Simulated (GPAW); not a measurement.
Consider Ca3GeO (Pm-3m).

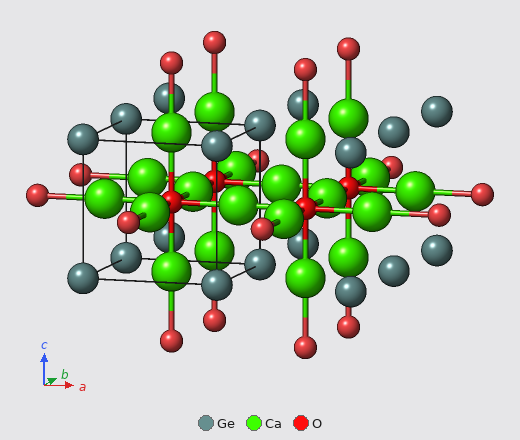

The structure (germanium teal, calcium green, oxygen red). 2×2×1 cells are drawn. Some periodic images of atoms are drawn too.

```xyz
5
Lattice="4.7280 0.0000 0.0000 0.0000 4.7280 0.0000 0.0000 0.0000 4.7280" Properties=species:S:1:pos:R:3 pbc="T T T"
Ge    0.0000    0.0000    0.0000
Ca    2.3640    0.0000    2.3640
Ca    0.0000    2.3640    2.3640
Ca    2.3640    2.3640    0.0000
O     2.3640    2.3640    2.3640
```

Absorber: atom 5, with 6 Ca at 2.36 Å (octahedral, site symmetry m-3m). Method: GPAW, LDA, excited-electron core hole (neutral cell), 10-atom cell with 6.7 Å between holes, 7×7×7 k points, dipole transitions, Gaussian full width 0.9 eV up to 4 eV, rising linearly to 3.5 eV at 25 eV.

Q: Where do the maxima of the O K edge fall?

Main maxima up to 24 eV above the zero (height): 0.8 eV (1.95), 4.0 eV (2.90), 6.9 eV (1.19), 14.0 eV (1.01) and 21.3 eV (1.09). A K edge sees empty p states on the absorber. The total-energy difference is 535.37 eV. One term is added: -8.83 eV, since the hole is spin-paired here and a spin-polarised one costs that much less in the free atom (computed apart). The photon energy is then 526.54 eV. The functional leaves an error in such absolute values: in the free atom LDA prices this hole 4.1 eV below PBE (computed apart), and PBE is itself good to a few eV.

The O K spectrum (energy from the lowest empty level; intensity scaled to a mean of 1 over the first 20 eV):

```tsv
E (eV)	intensity
-2.0	0.00
-0.5	0.09
1.0	1.91
2.5	0.84
4.0	2.90
5.5	0.96
7.0	1.18
8.5	0.28
10.0	0.46
11.5	0.65
13.0	0.89
14.5	0.99
16.0	0.78
17.5	0.71
19.0	0.81
20.5	1.05
22.0	1.07
23.5	1.01
25.0	0.90
26.5	0.85
```

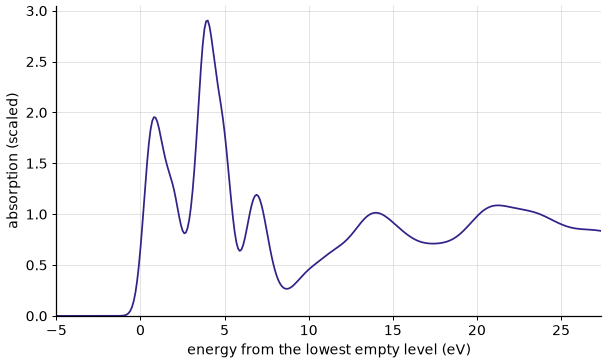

The O K edge.

The unit cell's mesh shows no gap over 0.35 eV. That is right for a metallic compound; for a small-gap or correlated insulator it would be the fault of the functional or of the assumed magnetic order, and the hole would be screened too well. Lifetime broadening is put in by hand, and intensities beyond about 20 eV depend on it and on the partial waves. The structure is a published determination, not relaxed.

Measured cost of the runs behind these results (GPAW, LDA, Ca3GeO, k-mesh 5×5×5, cutoff 500 eV), all on 4 MPI ranks of Arm Neoverse V2, shared host:

| run | atoms | spectrum's k-mesh | empty bands | core hole | wall time |
| --- | --- | --- | --- | --- | --- |
| SCF | 5 | – | – | – | 6.1 s |
| core-level spectrum | 10 | 7×7×7 | 128 | XCH | 3.1 min |

[Banner, clock and machine lines of the logs are left out without a mark of their own.]

[Logs are printed without paths, hosts, clocks, repeated set-up lines and the standing remarks that a program may print on its own settings, such as how far it seeks lower states.]

[Hosts, paths, dates, database ids (printed as entryN), source tags and the programs' standing remarks are cut or masked in the printed files.]

[Lists of maxima count a maximum above −3 eV only where it reaches 4 % of the highest in the window and stands out from its surroundings by 2 % of it (1.5 % where it reaches 55 %); shoulders and weaker maxima are passed over, and of the rest the first, up to two pre-edge ones and the few strongest are named.]
